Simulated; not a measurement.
# Ta2O5: single-point calculation

Ta2O5 (Pm, 14 atoms in the cell), computed with DFT r2SCAN, scalar-relativistic, plane waves, PAW, no spin polarisation.

The structure derives from a Materials Project entry. Figures and captions count atoms from 1; the log counts them from 0 in places.

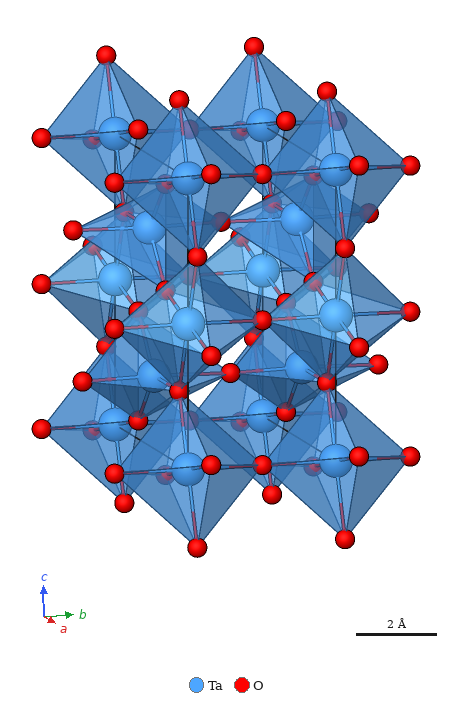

Fig. 1: The structure (polyhedral view of the cell of the calculation, seen slightly off an axis; polyhedra are completed across the faces of the cell). An atom can appear more than once, as a periodic image.

The input:
```yaml
crystal:
  lattice:
    - [6.2273640003, 0.0, 0.0]
    - [0.0, 3.875383, 0.0]
    - [-0.0001327687, 0.0, 7.4248739991]
  atoms:
    - { symbol: Ta, position: [0.002232, 0.0, 0.000283] }
    - { symbol: Ta, position: [0.002759, 0.0, 0.50068] }
    - { symbol: Ta, position: [0.534189, 0.0, 0.250328] }
    - { symbol: Ta, position: [0.470802, 0.0, 0.750313] }
    - { symbol: O, position: [0.008574, 0.5, 0.001155] }
    - { symbol: O, position: [0.008883, 0.5, 0.499089] }
    - { symbol: O, position: [0.56989, 0.5, 0.250488] }
    - { symbol: O, position: [0.441352, 0.5, 0.750515] }
    - { symbol: O, position: [0.318765, 0.0, 0.063494] }
    - { symbol: O, position: [0.880461, 0.0, 0.250437] }
    - { symbol: O, position: [0.695155, 0.0, 0.568296] }
    - { symbol: O, position: [0.320253, 0.0, 0.438689] }
    - { symbol: O, position: [0.127957, 0.0, 0.750441] }
    - { symbol: O, position: [0.693729, 0.0, 0.933793] }
basis:
  ecutwfc: 500
kpoints:
  mp_grid: { grid: [4, 6, 4] }
hamiltonian:
  xc: r2scan
scf:
  occupations: { method: gaussian, width: 0.1 }
output:
  forces: true
  stress: true
  eigenvalues: true
```

Hardware: 4 threads of Intel Xeon @ 2.50GHz (Skylake/Cascade Lake), 189 GiB of memory available, shared host.

Command:
```bash
dft run input.yaml --threads 4 --pin off --max-ram 10240MiB --backend cpu --events-out ev --progress --plain --runs-dir out
```

What the program printed:
```
Engine: dft, x86_64-unknown-linux-gnu
Pseudopotentials: kind: paw
Pseudopotential: Ta, paw, valence charge 13, recommended cutoff 500 eV (meta_gga), Ta.paw
Pseudopotential: O, paw, valence charge 6, recommended cutoff 500 eV (meta_gga), O.paw
Functional definition: r2SCAN
  parameter k0 = 0.174
  parameter k1 = 0.065
  parameter a1 = 4.9479
  exchange = r2scan_x(k0 = k0, k1 = k1, a1 = a1)
  correlation = r2scan_c
Crystal: 14 atoms, lattice volume = 179.188 Å³
Basis set: ecut = 500 eV, 4539 PW (Γ), exchange–correlation on 192×120×240 points (64 copies of the dense FFT grid, shifted against one another)
Bands: 70, of which v1, the nominal top of the filled ones, is band 56 counted from 1 (55 counted from 0)
Symmetry: 2 space group operations
Space group: Pm (ITA 6), of the structure as read, at distance tolerance 5.6e-5 Å
k-points: 40 of 96 (time reversal used)
Non-local potential: Ta, projectors of the file, l = 0: 3, l = 1: 2, l = 2: 2, l = 3: 1
Non-local potential: O, projectors of the file, l = 0: 2, l = 1: 2, l = 2: 1
PAW form: soft (Blöchl's): semilocal exchange-correlation on the pseudo side does not see the compensation charge
PAW frozen core: Ta, regenerated for the run's functional (the file was generated under x = pbe(κ = 0.804, μ = 0.2195149727645171), c = pbe(β = 0.06672455060314922))
PAW frozen core: O, regenerated for the run's functional (the file was generated under x = pbe(κ = 0.804, μ = 0.2195149727645171), c = pbe(β = 0.06672455060314922))
PAW one-centre angular grid: Ta, 590 points (default); XC on 160 Gauss nodes
PAW one-centre angular grid: O, 302 points (default); XC on 160 Gauss nodes
Initial density: superposition of atomic densities (neutral atoms: chi_scale 0, normalization atom), corrected by the library's trained network
Initial wavefunctions: pseudopotential atomic-orbital guess
Functional: x = r2scan, c = r2scan; τ floored in thin density (d = 2e-4 eV/Å³)
SCF iter   1: F=—  HF=-45479.532367 eV  |F-HF|=—  |Δ(HF+E_count)|=         —  Δρ=1.19e-2  dr2=3.12e-1  dr2_τ=8.91e-1  ethr=1.77e-3  ⟨swp⟩=5.8  Hψ=10933  notcnv=0
preconditioner: auto → Resta (q_TF=auto, 2.523 Å⁻¹)  ε∞=5.2  [insulator: Δε(μ)=2.630 eV  Ē_g=12.047 eV  σ=0.100 eV  W_gap=1.00  n_scr=42 (ndim 8)  ℏωp=24.8 eV  f_vac=0.091  D(μ)=0.00/eV (n_scr^D=0)  ε∞_Penn≈5.2]
SCF iter   2: F=—  HF=-45479.661190 eV  |F-HF|=—  |Δ(HF+E_count)|=   1.29e-1  Δρ=5.99e-3  dr2=3.22e-2  dr2_τ=1.51e-2  ethr=2.78e-4  ⟨swp⟩=2.0  Hψ=5076  notcnv=0  defer=259
SCF iter   3: F=—  HF=-45479.661091 eV  |F-HF|=—  |Δ(HF+E_count)|=   9.95e-5  Δρ=2.52e-3  dr2=9.18e-3  dr2_τ=8.50e-4  ethr=2.87e-5  ⟨swp⟩=2.0  Hψ=4136  notcnv=0  defer=59
automatic band count: iteration 3 solves 65 bands in place of 70: the levels show a gap, and the empty bands left out lie too high to hold charge; the band table lists the bands solved (type scf.n_extra_bands for more)
SCF iter   4: F=—  HF=-45479.660594 eV  |F-HF|=—  |Δ(HF+E_count)|=   4.96e-4  Δρ=5.11e-4  dr2=4.06e-4  dr2_τ=6.32e-5  ethr=8.20e-6  ⟨swp⟩=2.5  Hψ=4529  notcnv=0  defer=59
SCF iter   5: F=—  HF=-45479.660638 eV  |F-HF|=—  |Δ(HF+E_count)|=   4.38e-5  Δρ=2.28e-4  dr2=1.21e-4  dr2_τ=1.34e-5  ethr=3.62e-7  ⟨swp⟩=2.0  Hψ=4141  notcnv=0  defer=59
SCF iter   6: F=—  HF=-45479.660632 eV  |F-HF|=—  |Δ(HF+E_count)|=   6.52e-6  Δρ=8.30e-5  dr2=1.35e-5  dr2_τ=1.22e-6  ethr=1.08e-7  ⟨swp⟩=2.0  Hψ=4091  notcnv=0  defer=59
SCF iter   7: F=—  HF=-45479.660504 eV  |F-HF|=—  |Δ(HF+E_count)|=   1.28e-4  Δρ=4.69e-5  dr2=3.33e-6  dr2_τ=4.39e-7  ethr=1.20e-8  ⟨swp⟩=2.0  Hψ=4129  notcnv=0  defer=59
SCF iter   8: F=—  HF=-45479.660504 eV  |F-HF|=—  |Δ(HF+E_count)|=   2.56e-7  Δρ=1.53e-5  dr2=4.29e-7  dr2_τ=3.97e-8  ethr=2.98e-9  ⟨swp⟩=2.0  Hψ=4134  notcnv=0  defer=59
SCF iter   9: F=-45479.660504 eV  HF=-45479.660504 eV  |F-HF|=2.41e-8  |Δ(HF+E_count)|=   4.88e-8  Δρ=5.05e-6  dr2=4.98e-8  dr2_τ=3.17e-9  ethr=8.93e-11  ⟨swp⟩=9.5  Hψ=10811  notcnv=0
SCF 1 converged in 9 iterations: F = -45479.660504 eV  dr2 = 4.98e-8
  greatest PAW one-centre occupation: 0.998 electrons in one spin orbital (limit 2), on the Ta atom at site 2 (counted from 0), in its partial waves of l = 0
```

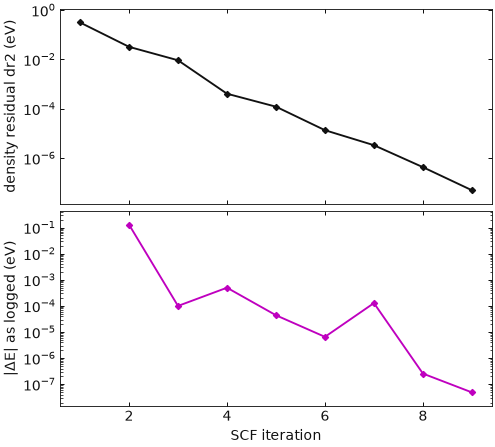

Fig. 2: Convergence of the self-consistent field: density residual dr2 and size of the energy change against the SCF iteration. The residual falls at every step.

```
SCF converged after 9 iterations
Free energy (F): -45479.660504 eV
Harris-Foulkes:  -45479.660504 eV  (|F-HF|=2.41e-8)
Internal energy: -45479.660504 eV  (E = F + TS)
E sigma→0 (E₀):  -45479.660504 eV
Fermi energy:    9.098042 eV
--- Per-component energies (eV) ---
  E_band       = -1078.890948
  E_kinetic    = 3205.811006
  E_local      = -7442.508268  (includes V_loc(G=0)·N_el)
  E_nonlocal   = 528.939955
  E_hartree    = 2650.488047
  E_xc         = -1544.545049
  E_vxc        = -1933.764357  (∫ρ·V_xc dr)
  E_paw        = -35291.068818  (= ΣΔE_a)
  E_vpaw       = -850.334322  (= ΣTr[D̂ρ^β])
  E_aug_tail   = 0.010586  (compensation charges beyond the density's cutoff)
  E_vtau       = 111.981789  (kinetic-family band-sum trace: ∫τ·v_τ [+ j·A + Jᵃ·Aᵃ] dr)
  E_ewald      = -7583.443433
  E_core_change = -3.344530  (= ΣΔE_core)
  E_smearing   = -0.000000  (= −TS)
  E_closure    = 0.000000  (closes the sum)
  Σ components = -45479.660504   (vs F -45479.660504, Δ=0.00e0)
--- Forces (eV/Å), atoms counted from 1 ---
  atom   1  Ta     0.02679203    -0.00000000    -0.01545585
  atom   2  Ta     0.02521083     0.00000000     0.01479045
  atom   3  Ta    -0.27321424    -0.00000000    -0.00555114
  atom   4  Ta     0.25875155    -0.00000000    -0.01166553
  atom   5  O     -0.03305302     0.00000000     0.02858201
  atom   6  O     -0.01259679    -0.00000000    -0.04048686
  atom   7  O     -0.09064127     0.00000000     0.00352550
  atom   8  O      0.00873829     0.00000000     0.00468211
  atom   9  O      0.05126451     0.00000000     0.17076905
  atom  10  O     -0.01938572     0.00000000     0.00387662
  atom  11  O      0.00939314     0.00000000     0.10646766
  atom  12  O      0.04341871    -0.00000000    -0.16506070
  atom  13  O     -0.01064856     0.00000000     0.00514560
  atom  14  O      0.01598060    -0.00000000    -0.09960991
  max |Σ_I F_I| component: 1.01e-5 eV/Å
--- Stress (GPa, compression-positive) ---
       -6.717723      -0.000000       0.008381
       -0.000000      -7.737527      -0.000000
        0.008381      -0.000000      -6.075622
  P = ⅓ Tr σ = -6.8436 GPa (-68.436 kbar)
--- Band table (eV; the first three rows and the last of 40) ---
  k-point 0: bands = ["-62.1401", "-62.0904", "-61.8153", "-61.8133", "-28.0540", "-28.0161", "-27.9634", "-27.9373", "-27.7985", "-27.7981", "-27.7439", "-27.7199", "-27.6807", "-27.6606", "-27.4937", "-27.4882", "-11.6500", "-10.7529", "-10.6368", "-10.4556", "-10.2843", "-10.1312", "-10.1080", "-10.0994", "-9.9729", "-9.7969", "1.2060", "1.8448", "2.4221", "2.7235", "2.7886", "3.8683", "4.2048", "4.2717", "4.3815", "4.8115", "4.8279", "4.8839", "5.1224", "5.3225", "5.5133", "5.6079", "5.6802", "6.0640", "6.2194", "6.2553", "6.3987", "6.4808", "6.5216", "6.6524", "6.6812", "6.7769", "7.0735", "7.0889", "7.1177", "7.2209", "10.3147", "10.9155", "11.1571", "11.5391", "11.5992", "11.7439", "11.8815", "11.9516", "12.1869"]
  k-point 1: bands = ["-62.1401", "-62.0904", "-61.8150", "-61.8135", "-28.0440", "-28.0059", "-27.9759", "-27.9463", "-27.7984", "-27.7794", "-27.7440", "-27.7134", "-27.6852", "-27.6812", "-27.4929", "-27.4890", "-11.5219", "-10.8390", "-10.6768", "-10.3988", "-10.2875", "-10.1936", "-10.1268", "-10.0995", "-9.9473", "-9.8244", "1.4610", "1.9556", "2.4354", "2.7302", "2.8919", "3.2441", "4.1705", "4.3607", "4.3867", "4.8066", "4.8322", "4.9229", "5.1129", "5.3088", "5.4403", "5.7018", "5.8371", "6.0920", "6.2212", "6.2422", "6.3244", "6.4282", "6.4431", "6.6161", "6.7133", "6.8482", "6.9882", "7.0400", "7.0932", "7.1092", "10.4321", "10.9990", "11.1383", "11.6947", "11.7764", "11.7898", "11.9627", "12.0422", "12.1069"]
  k-point 2: bands = ["-62.1401", "-62.0904", "-61.8145", "-61.8139", "-28.0270", "-28.0011", "-27.9837", "-27.9615", "-27.7984", "-27.7440", "-27.7331", "-27.7323", "-27.6975", "-27.6962", "-27.4912", "-27.4907", "-11.2157", "-11.1824", "-10.4991", "-10.4880", "-10.3084", "-10.2484", "-10.1155", "-10.1134", "-9.8885", "-9.8836", "1.9533", "2.0273", "2.5284", "2.5626", "2.7609", "2.8495", "4.4185", "4.5485", "4.5846", "4.5863", "4.6121", "4.6432", "5.1456", "5.1719", "5.6108", "5.6389", "6.1349", "6.1484", "6.1881", "6.1948", "6.2244", "6.2288", "6.5100", "6.5345", "6.8130", "6.8243", "6.9439", "6.9821", "7.0573", "7.0785", "10.6977", "10.7154", "11.5786", "11.6071", "11.9017", "11.9072", "11.9781", "12.0019", "12.4540"]
  k-point 39: bands = ["-62.1394", "-62.0897", "-61.8139", "-61.8133", "-28.0304", "-27.9992", "-27.9722", "-27.9435", "-27.9233", "-27.8679", "-27.7167", "-27.7161", "-27.7073", "-27.7067", "-27.6203", "-27.6198", "-10.8285", "-10.8153", "-10.4708", "-10.4501", "-10.1797", "-10.1770", "-8.9682", "-8.9475", "-8.6682", "-8.6660", "1.9597", "2.0511", "2.0919", "2.0988", "2.1871", "2.2877", "2.7034", "2.7403", "3.1828", "3.2073", "3.2424", "3.2643", "3.3123", "3.3296", "4.0315", "4.0937", "4.8357", "4.8736", "4.9267", "5.0579", "5.1816", "5.1973", "6.1656", "6.2595", "6.6970", "6.7115", "7.1868", "7.1889", "7.5806", "7.5957", "11.5161", "11.6496", "13.1068", "13.2004", "13.5401", "13.5517", "13.6490", "13.7651", "14.1213"]
```

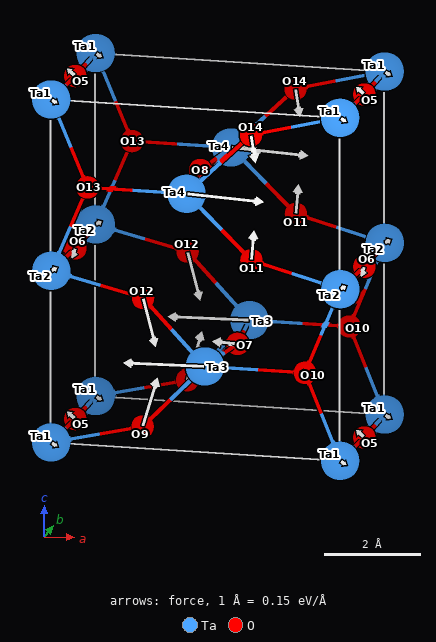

Fig. 3: Forces on the atoms as white arrows (ball-and-stick view of the cell of the calculation, seen slightly off an axis; atoms are numbered from 1 in the order of the input); the smallest are left out. The largest act on Ta3 (0.27 eV/Å); Ta4 (0.26 eV/Å); O9 (0.18 eV/Å); O12 (0.17 eV/Å), among others. The geometry is not a stationary point of this energy.

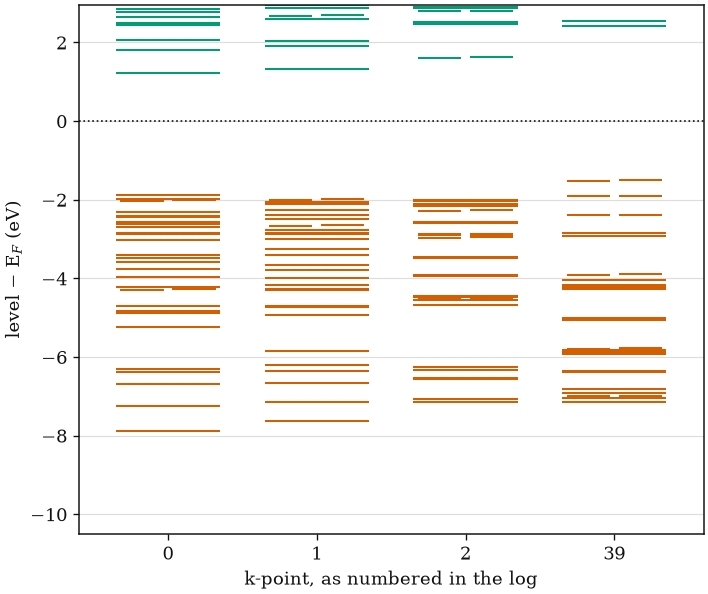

Fig. 4: Kohn–Sham levels near the Fermi level (dotted) at the few k-points that the log prints; levels within 0.02 eV of each other stand side by side. Among these points the highest filled and lowest empty levels are 2.72 eV apart; the gap on the full mesh, 2.43 eV, has an edge at a point that isn't printed.

Key numbers:

| quantity | value |
| --- | --- |
| outcome | converged |
| space group (tolerance 0.01 Å) | Pm (6) |
| electrons treated | 112 |
| free energy | −45479.6605 eV |
| Fermi energy | 9.098 eV |
| gap on the k-point mesh | 2.43 eV |
| pressure | −6.84 GPa |
| largest force (length of the vector) | 0.273 eV/Å |
| wall time | 41 s (CPU time 2.6 min) |
| peak memory | 1.1 GiB |

Remarks:

Spin–orbit coupling is left out, which matters for Ta. The cell is under a tension of 6.8 GPa at this level, so it is not at its equilibrium volume.
